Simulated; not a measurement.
# CF+ (triplet): correlated methods under varied settings

Aim: run CF+ (triplet) at one geometry under a spread of methods and options, and see what each costs and gives.

Method: the settings change from run to run; program: unnamed code, Gaussian basis.

9 further runs of the same task are left out: 2 that didn't finish, 7 set aside as unsound or not needed. Runs told in other sessions of the task aren't counted.

**1. The geometry**

The geometry is a PBE0/def2-TZVP stationary point (not a proven minimum).

2 atoms, charge 1, spin multiplicity 3.

Atoms are counted from 1 here; the program's logs count them from 0.

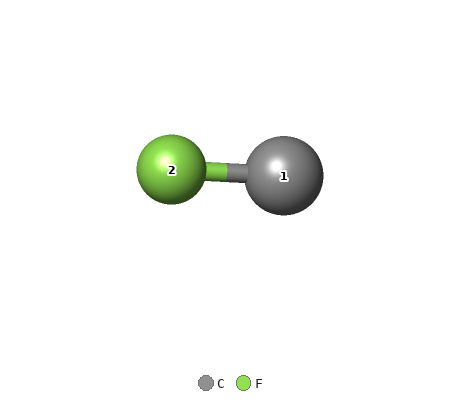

The geometry (carbon grey, fluorine green); atoms are numbered from 1 in the order of the file.

Geometry (Å):

```xyz
2
CF
C     0.0000    0.0000    0.0000
F     0.0000    0.0000    1.2067
```

**2. CCSDT on UHF/6-31G**

in.yaml reads:

```yaml
crystal:
  periodic: [false, false, false]
  atoms:
    - {symbol: C, position_ang: [0.000000, 0.000000, 0.000000]}
    - {symbol: F, position_ang: [0.000000, 0.000000, 1.206700]}
basis:
  gaussian: {orbitals: 6-31G}
total_charge: 1
magnetization: {spin_polarized: true, initial_magnetization: 2}
hamiltonian: {pseudopotentials: {relativity: scalar}}
correlation: {method: ccsdt, electrons: outside_noble_gas}
```

The run is started by

```bash
> dft run in.yaml --threads 1 --pin off --events-out ev --progress --plain --max-ram 2393MiB
```

What it wrote (excerpt; [...] marks lines left out):

```text
Functional definition: HF
  name "HF"
  cite "Fock, Z. Phys. 61, 126 (1930) doi:10.1007/BF01340294"
  parent pbe
[...]
344 factors; integrals over basis functions are off by at most 3.2e-8 eV
[...]
mean field -3721.13202683 eV, -136.7490797121 hartree, gradient 2.2e-6 eV, S^2 2.016251; 7 other end points of the search recorded, 0 dependent functions left out
determinant -3721.13202683 eV, -136.7490797121 hartree, with singles and doubles -3725.65560050 eV, -136.9153179782 hartree
determinant -3716.21623363 eV, -136.5684276441 hartree, with singles and doubles -3719.91634998 eV, -136.7044044117 hartree
determinant -3715.83591065 eV, -136.5544510325 hartree, with singles and doubles -3719.58469865 eV, -136.6922164505 hartree
2 core orbitals not correlated: weight in the atoms' cores, before any rotation towards them, 1.000 or more for the frozen orbitals, at most 0.000 for the correlated occupied ones
reference -3721.13202683 eV, -136.7490797121 hartree; 6, 4 occupied and 10, 12 virtual orbitals, 344 factors
second order -4.41905864 eV of doubles, -0.00000000 eV of singles
cycle   1  -4.21929261 eV  change    2.0e-1 eV  update   9.7e-2
[...]
cycle  18  -4.68904429 eV  change   -6.1e-7 eV  update   2.4e-7
Total energy: -3725.82107112 eV, -136.9213989115 hartree
Relativity: scalar
```

Run time: 1.1 s. Hardware: 1 thread of Arm Neoverse V2, shared host.

From the report: ⟨S²⟩ of the determinant 2.016 (pure triplet: 2.00); correlation -4.6890 eV; T1 0.025; largest double amplitude 0.08.

**3. CCSD/6-31G**

Edit in.yaml of step 2 so:

```diff
@@ -9,3 +9,5 @@
 magnetization: {spin_polarized: true, initial_magnetization: 2}
-hamiltonian: {pseudopotentials: {relativity: scalar}}
-correlation: {method: ccsdt, electrons: outside_noble_gas}
+hamiltonian: {xc: {name: B3LYP}}
+correlation: {method: ccsd, electrons: all}
+scf: {omitted_lower_state_checks: [cluster_reference]}
+output: {forces: true}
```

The command is unchanged.

What it wrote (excerpt; [...] marks lines left out):

```text
Functional definition: B3LYP
  name "B3LYP"
  cite "Stephens, Devlin, Chabalowski & Frisch, J. Phys. Chem. 98, 11623 (1994) doi:10.1021/j100096a001"
  cite "Becke, Phys. Rev. A 38, 3098 (1988) doi:10.1103/PhysRevA.38.3098"
  cite "Lee, Yang & Parr, Phys. Rev. B 37, 785 (1988) doi:10.1103/PhysRevB.37.785"
  cite "Vosko, Wilk & Nusair, Can. J. Phys. 58, 1200 (1980) doi:10.1139/p80-159"
[...]
202 factors; integrals over basis functions are off by at most 1.8e-4 eV
[...]
mean field -3733.94456347 eV, -137.2199317488 hartree, gradient 5.5e-6 eV, S^2 2.007281; 2 other end points of the search recorded, 0 dependent functions left out
reference -3718.10289746 eV, -136.6377612611 hartree; 8, 6 occupied and 10, 12 virtual orbitals, 202 factors
second order -5.03416544 eV of doubles, -0.35878738 eV of singles
cycle   1  -4.58673114 eV  change    7.8e-1 eV  update   1.1e-1
[...]
cycle  13  -4.95387086 eV  change   -2.7e-6 eV  update   1.1e-6
[...]
Total energy: -3723.05676832 eV, -136.8198126573 hartree
Atom 0 at     0.000000     0.000000     0.000000 Å, force     0.000000    -0.000000    -4.975402 eV/Å
Atom 1 at     0.000000     0.000000     1.206700 Å, force    -0.000000    -0.000000     4.975402 eV/Å
Dipole moment:    -0.000000     0.000000    -0.623422 e Å
Checks for a lower state left out: cluster_reference
```

It took 0.99 s on 1 thread of Arm Neoverse V2, shared host.

From the report: ⟨S²⟩ of the determinant 2.007 (pure triplet: 2.00); correlation -4.9539 eV; T1 0.011; largest double amplitude 0.06. The orbitals are Kohn-Sham ones, so correlation energy and T1 don't compare with those on Hartree-Fock orbitals.

**4. MP2 on UHF/6-31G***

in.yaml reads:

```yaml
crystal:
  periodic: [false, false, false]
  atoms:
    - {symbol: C, position_ang: [0.000000, 0.000000, 0.000000]}
    - {symbol: F, position_ang: [0.000000, 0.000000, 1.206700]}
basis:
  gaussian: {orbitals: "6-31G*"}
total_charge: 1
magnetization: {spin_polarized: true, initial_magnetization: 2}
correlation: {method: mp2, electrons: valence}
accuracy: high
```

The command is unchanged.

What it wrote (excerpt; [...] marks lines left out):

```text
Functional definition: HF
  name "HF"
  cite "Fock, Z. Phys. 61, 126 (1930) doi:10.1007/BF01340294"
  parent pbe
[...]
525 factors; integrals over basis functions are off by at most 3.1e-9 eV
[...]
mean field -3720.23525128 eV, -136.7161238184 hartree, gradient 2.3e-8 eV, S^2 2.011175; 7 other end points of the search recorded, 0 dependent functions left out
2 core orbitals not correlated: weight in the atoms' cores, before any rotation towards them, 1.000 or more for the frozen orbitals, at most 0.000 for the correlated occupied ones
reference -3720.23525128 eV, -136.7161238184 hartree; 6, 4 occupied and 22, 24 virtual orbitals, 525 factors
second order -6.09157015 eV of doubles, -0.00000000 eV of singles
Total energy: -3726.32682143 eV, -136.9399848925 hartree
```

Run time: 0.36 s. Hardware: 1 thread of Arm Neoverse V2, shared host.

From the report: ⟨S²⟩ of the determinant 2.011 (pure triplet: 2.00).

**5. MRCISD+Q(relaxed)(2,6)/6-31G**

in.yaml reads:

```yaml
crystal:
  periodic: [false, false, false]
  atoms:
    - {symbol: C, position_ang: [0.000000, 0.000000, 0.000000]}
    - {symbol: F, position_ang: [0.000000, 0.000000, 1.206700]}
basis:
  gaussian: {orbitals: 6-31G}
total_charge: 1
magnetization: {spin_polarized: false, initial_magnetization: 2}
correlation: {method: fic_mrcisd_q_relaxed, electrons: valence, active_space: {window: {electrons: 2, orbitals: 6}}}
accuracy: high
```

Launched as before.

What it wrote:

```text
Functional definition: HF
  name "HF"
  cite "Fock, Z. Phys. 61, 126 (1930) doi:10.1007/BF01340294"
  parent pbe
  exchange = exact_x
  correlation = 0
355 factors; integrals over basis functions are off by at most 3.2e-9 eV
mean field evaluation 1: about -3713.2719 eV, gradient 4.8e1 eV
mean field evaluation 2: about -3713.2876 eV, gradient 4.8e1 eV
mean field evaluation 4: about -3718.3273 eV, gradient 4.8e0 eV
mean field evaluation 8: about -3718.4549 eV, gradient 5.1e-4 eV
mean field evaluation 16: about -3717.4400 eV, gradient 1.1e1 eV
mean field evaluation 32: about -3713.5272 eV, gradient 3.3e-1 eV
mean field -3718.45486200 eV, -136.6506957193 hartree, gradient 1.1e-8 eV, S^2 2.000000; 2 other end points of the search recorded, 0 dependent functions left out
reference -3718.45486200 eV, -136.6506957193 hartree; 8, 6 occupied and 10, 12 virtual orbitals, 355 factors
state -3718.49711306 eV, -136.6522484169 hartree
contracted CI cycle   1: correlation 0.00000000 eV, 0.0000000000 hartree, residual 2.17e1 eV
contracted CI cycle   2: correlation -4.03307747 eV, -0.1482128632 hartree, residual 4.03e0 eV
contracted CI cycle   3: correlation -4.31868239 eV, -0.1587086505 hartree, residual 1.80e0 eV
contracted CI cycle   4: correlation -4.36543498 eV, -0.1604267765 hartree, residual 5.61e-1 eV
contracted CI cycle   5: correlation -4.37034233 eV, -0.1606071182 hartree, residual 1.67e-1 eV
contracted CI cycle   6: correlation -4.37077110 eV, -0.1606228752 hartree, residual 5.67e-2 eV
contracted CI cycle   7: correlation -4.37082521 eV, -0.1606248638 hartree, residual 2.02e-2 eV
contracted CI cycle   8: correlation -4.37083197 eV, -0.1606251121 hartree, residual 7.46e-3 eV
contracted CI cycle   9: correlation -4.37083277 eV, -0.1606251417 hartree, residual 2.66e-3 eV
contracted CI cycle  10: correlation -4.37083288 eV, -0.1606251458 hartree, residual 9.65e-4 eV
contracted CI cycle  11: correlation -4.37083290 eV, -0.1606251463 hartree, residual 3.65e-4 eV
contracted CI cycle  12: correlation -4.37083290 eV, -0.1606251464 hartree, residual 1.12e-4 eV
contracted CI cycle  13: correlation -4.37083290 eV, -0.1606251464 hartree, residual 3.41e-5 eV
contracted CI cycle  14: correlation -4.37083290 eV, -0.1606251464 hartree, residual 1.00e-5 eV
contracted CI cycle  15: correlation -4.37083290 eV, -0.1606251464 hartree, residual 3.92e-6 eV
contracted CI cycle  16: correlation -4.37083290 eV, -0.1606251464 hartree, residual 1.32e-6 eV
state -3718.49711306 eV, -136.6522484169 hartree; corrected -3723.15103758 eV, -136.8232769887 hartree
state -3718.49247029 eV, -136.6520777983 hartree
contracted CI cycle   1: correlation -0.00000000 eV, -0.0000000000 hartree, residual 2.17e1 eV
contracted CI cycle   2: correlation -4.10985273 eV, -0.1510343022 hartree, residual 3.42e0 eV
contracted CI cycle   3: correlation -4.33410681 eV, -0.1592754876 hartree, residual 1.55e0 eV
contracted CI cycle   4: correlation -4.36961343 eV, -0.1605803318 hartree, residual 4.83e-1 eV
contracted CI cycle   5: correlation -4.37384713 eV, -0.1607359175 hartree, residual 1.41e-1 eV
contracted CI cycle   6: correlation -4.37415144 eV, -0.1607471006 hartree, residual 4.30e-2 eV
contracted CI cycle   7: correlation -4.37418448 eV, -0.1607483148 hartree, residual 1.49e-2 eV
contracted CI cycle   8: correlation -4.37418898 eV, -0.1607484801 hartree, residual 5.10e-3 eV
contracted CI cycle   9: correlation -4.37418936 eV, -0.1607484941 hartree, residual 1.31e-3 eV
contracted CI cycle  10: correlation -4.37418939 eV, -0.1607484950 hartree, residual 3.32e-4 eV
contracted CI cycle  11: correlation -4.37418939 eV, -0.1607484951 hartree, residual 8.06e-5 eV
contracted CI cycle  12: correlation -4.37418939 eV, -0.1607484951 hartree, residual 2.22e-5 eV
contracted CI cycle  13: correlation -4.37418939 eV, -0.1607484951 hartree, residual 6.96e-6 eV
contracted CI cycle  14: correlation -4.37418939 eV, -0.1607484951 hartree, residual 2.39e-6 eV
contracted CI cycle  15: correlation -4.37418939 eV, -0.1607484951 hartree, residual 7.58e-7 eV
state -3718.49247029 eV, -136.6520777983 hartree; corrected -3723.14994153 eV, -136.8232367097 hartree
state -3718.49711306 eV, -136.6522484169 hartree; corrected -3723.15103758 eV, -136.8232769887 hartree
WARN: 2 active orbitals are nearly empty or full. The corrections depend on them more than the energy does, and are more stable in an active space without them
Total energy: -3723.15103758 eV, -136.8232769887 hartree
```

Wall time 2.1 s (1 thread of Arm Neoverse V2, shared host).

From the report: 18 determinants; active occupations 1.00, 1.00, 0.00, 0.00, 0.00, 0.00. The report marks this result as in doubt.

**6. CCSD on ROHF/6-31G**

in.yaml reads:

```yaml
crystal:
  periodic: [false, false, false]
  atoms:
    - {symbol: C, position_ang: [0.000000, 0.000000, 0.000000]}
    - {symbol: F, position_ang: [0.000000, 0.000000, 1.206700]}
basis:
  gaussian: {orbitals: 6-31G}
total_charge: 1
magnetization: {spin_polarized: false, initial_magnetization: 2}
correlation: {method: ccsd, electrons: outside_noble_gas}
scf: {lower_state_search: off}
output: {forces: true}
```

Same command.

What it wrote (excerpt; [...] marks lines left out):

```text
Functional definition: HF
  name "HF"
  cite "Fock, Z. Phys. 61, 126 (1930) doi:10.1007/BF01340294"
  parent pbe
[...]
202 factors; integrals over basis functions are off by at most 1.8e-4 eV
[...]
mean field -3718.45462347 eV, -136.6506869535 hartree, gradient 2.5e-6 eV, S^2 2.000000; 0 other end points of the search recorded, 0 dependent functions left out
2 core orbitals not correlated: weight in the atoms' cores, before any rotation towards them, 1.000 or more for the frozen orbitals, at most 0.000 for the correlated occupied ones
reference -3718.45462347 eV, -136.6506869535 hartree; 6, 4 occupied and 10, 12 virtual orbitals, 202 factors
second order -4.40922023 eV of doubles, -0.04014707 eV of singles
cycle   1  -4.26788635 eV  change    1.8e-1 eV  update   9.5e-2
[...]
cycle  13  -4.60916427 eV  change   -4.6e-6 eV  update   1.6e-6
[...]
Total energy: -3723.06378774 eV, -136.8200706162 hartree
Atom 0 at     0.000000     0.000000     0.000000 Å, force    -0.000000    -0.000000    -5.183929 eV/Å
Atom 1 at     0.000000     0.000000     1.206700 Å, force     0.000000    -0.000000     5.183929 eV/Å
Dipole moment:     0.000000    -0.000000    -0.617446 e Å
Checks for a lower state left out: starts, cluster_reference, orbital_swaps, neighbouring_geometries, increment
```

Run time: 0.24 s. Hardware: 1 thread of Arm Neoverse V2, shared host.

From the report: correlation -4.6092 eV; T1 0.034; largest double amplitude 0.07.

**7. NEVPT2(6,7)/6-31G***

in.yaml reads:

```yaml
crystal:
  periodic: [false, false, false]
  atoms:
    - {symbol: C, position_ang: [0.000000, 0.000000, 0.000000]}
    - {symbol: F, position_ang: [0.000000, 0.000000, 1.206700]}
basis:
  gaussian: {orbitals: "6-31G*"}
total_charge: 1
magnetization: {spin_polarized: false, initial_magnetization: 2}
correlation: {method: sc_nevpt2, electrons: outside_noble_gas, active_space: {window: {electrons: 6, orbitals: 7}}}
output: {forces: true}
```

The command is unchanged.

What it wrote (excerpt; [...] marks lines left out):

```text
Functional definition: HF
  name "HF"
  cite "Fock, Z. Phys. 61, 126 (1930) doi:10.1007/BF01340294"
  parent pbe
[...]
272 factors; integrals over basis functions are off by at most 8.7e-4 eV
[...]
mean field -3720.14992633 eV, -136.7129881844 hartree, gradient 5.7e-6 eV, S^2 2.000000; 1 other end points of the search recorded, 0 dependent functions left out
reference -3720.14992633 eV, -136.7129881844 hartree; 8, 6 occupied and 22, 24 virtual orbitals, 272 factors
state -3722.19337594 eV, -136.7880835725 hartree
state -3722.19337594 eV, -136.7880835725 hartree; corrected -3726.17063435 eV, -136.9342451232 hartree
state -3722.18460214 eV, -136.7877611413 hartree
state -3722.18460214 eV, -136.7877611413 hartree; corrected -3726.26278381 eV, -136.9376315534 hartree
state -3722.18460214 eV, -136.7877611413 hartree; corrected -3726.26278381 eV, -136.9376315534 hartree
[...]
WARN: the results are in doubt because another end's mean lies 0.009 eV lower, and its corrected mean 0.092 eV higher
Total energy: -3726.26278381 eV, -136.9376315534 hartree
Atom 0 at     0.000000     0.000000     0.000000 Å, force     0.000000    -0.000000    -2.349781 eV/Å
Atom 1 at     0.000000     0.000000     1.206700 Å, force    -0.000000     0.000000     2.349781 eV/Å
Dipole moment:    -0.000000     0.000000    -0.548823 e Å
In doubt: another end's mean lies 0.009 eV lower, and its corrected mean 0.092 eV higher
```

It took 5.5 s on 1 thread of Arm Neoverse V2, shared host.

From the report: 304 determinants; active occupations 1.97, 1.96, 1.00, 1.00, 0.04, 0.02, 0.00. Mind the lines of doubt at the end of the log.

**8. The runs in one table**

Where basis and cores are those of an earlier FCI/6-31G run (-3723.2326 eV), and the records show the same count of frozen orbitals and kind of state, the miss against it is given; a blank cell means that this couldn't be shown. † marks a result that the program doubts.

```csv
level,correlated,functions,energy (eV),from FCI (meV),time
CCSDT on UHF/6-31G (relativity set),outside noble gas,18,-3725.8211,,1.1 s
CCSD/6-31G (on B3LYP orbitals),all,18,-3723.0568,,0.99 s
MP2 on UHF/6-31G*,valence,30,-3726.3268,,0.36 s
"MRCISD+Q(relaxed)(2,6)/6-31G †",valence,18,-3723.1510,,2.1 s
CCSD on ROHF/6-31G,outside noble gas,18,-3723.0638,168.8,0.24 s
"NEVPT2(6,7)/6-31G* †",outside noble gas,30,-3726.2628,,5.5 s
```

**9. What came out**

| quantity | value |
| --- | --- |
| runs | 6 |
| quickest | CCSD on ROHF/6-31G, 0.24 s |
| slowest | NEVPT2(6,7)/6-31G* †, 5.5 s |

What this shows: Total energies in different bases, with other cores or another treatment of relativity can't be set against each other. NEVPT2(6,7)/6-31G* † took 23 times as long as CCSD on ROHF/6-31G; the jobs differ in more than the method.
